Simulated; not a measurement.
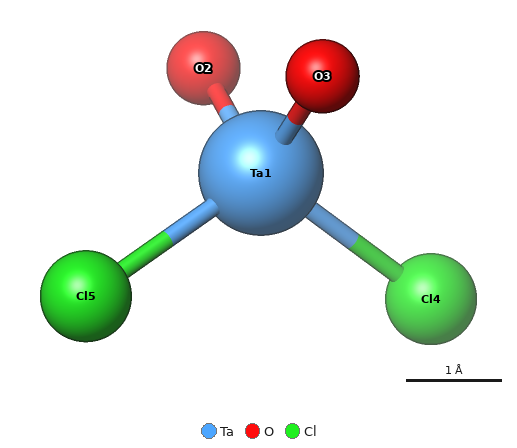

Fig. 1: The structure as given in the input (ball-and-stick view, seen at a tilt; atoms are numbered from 1 in the order of the input). Sticks mark near contacts. Bond lengths as drawn: Cl–Ta 2.41 Å and O–Ta 1.77 Å.

# Single-point calculation, with input and output: TaCl2O2 (charge −1)

The run: single-point calculation of TaCl2O2, charge −1. Method and program: RKS PBE0-D4/def2-SVP.

The geometry comes from this level: PBE-D4/def2-SVPD.

### The program's output
```
Functional definition: PBE0
  name "PBE0"
  cite "Adamo & Barone, J. Chem. Phys. 110, 6158 (1999) doi:10.1063/1.478522"
  cite "Perdew, Burke & Ernzerhof, Phys. Rev. Lett. 77, 3865 (1996) doi:10.1103/PhysRevLett.77.3865"
  parent pbe
  parameter a = 0.25
  parameter kappa = 0.804
  parameter beta = 0.06672455060314922
  exchange = (1 - a)*pbe_x(kappa = kappa, mu = beta*pi^2/3) + a*exact_x
  correlation = pbe_c(beta = beta)
885 factors; integrals over basis functions are off by at most 7.4e-4 eV
mean field evaluation 1: about -30676.0818 eV, gradient 3.6e1 eV
mean field evaluation 2: about -30676.2891 eV, gradient 6.3e-1 eV
mean field evaluation 4: about -30676.4123 eV, gradient 3.8e-3 eV
mean field evaluation 8: about -30666.8922 eV, gradient 6.8e1 eV
mean field evaluation 16: about -30676.4118 eV, gradient 4.8e-1 eV
mean field -30676.41225841 eV, -1127.3373572775 hartree, gradient 3.9e-5 eV, S^2 0.000000; 1 other end points of the search recorded, 0 dependent functions left out
reference -30676.41230097 eV, -1127.3373588414 hartree; 32, 32 occupied and 64, 64 virtual orbitals, 885 factors
Total energy: -30676.56876593 eV, -1127.3431088228 hartree
```

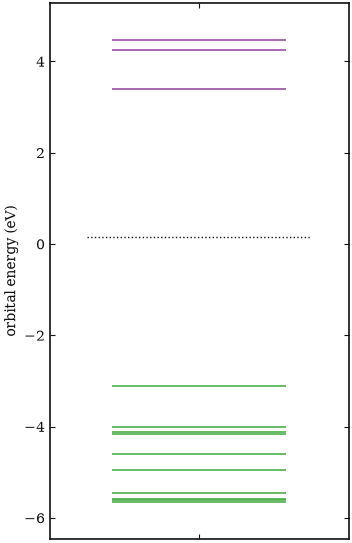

Fig. 2: Orbital energies near the frontier; the dotted line parts filled from empty levels, and levels within 0.02 eV of each other stand side by side. Highest filled −3.11 eV, lowest empty 3.40 eV, 6.51 eV apart.

This output came from the following input.

### Input file
```yaml
crystal:
  periodic: [false, false, false]
  atoms:
    - {symbol: Ta, position_ang: [0.082813, -0.000285, 0.057905]}
    - {symbol: O, position_ang: [0.137823, -0.014714, 1.830203]}
    - {symbol: O, position_ang: [1.766400, 0.007550, -0.498646]}
    - {symbol: Cl, position_ang: [-0.997558, 2.028236, -0.678185]}
    - {symbol: Cl, position_ang: [-0.989488, -2.020788, -0.711277]}
basis:
  gaussian: {orbitals: def2-SVP, initial_orbitals: start.molden}
total_charge: -1
hamiltonian: {xc: pbe0, dispersion: d4}
output: {orbitals: {seedname: orbitals}}
```

Command:
```bash
dft run in.yaml --threads 4 --pin off --events-out ev --progress --plain --max-ram 3916MiB
```

### Summary

| quantity | value |
| --- | --- |
| outcome | converged |
| total energy | −30676.5688 eV |
| mean-field energy | −30676.4123 eV |
| dispersion energy | −0.1565 eV |
| SCF solution under orbital rotations | stable |
| HOMO | −3.11 eV |
| LUMO | 3.40 eV |
| hardware | 4 threads of Arm Neoverse V2, 95 GiB of memory available, shared host |
| wall time | 1.6 s (CPU time 5.9 s) |
| peak memory | 0.18 GiB |
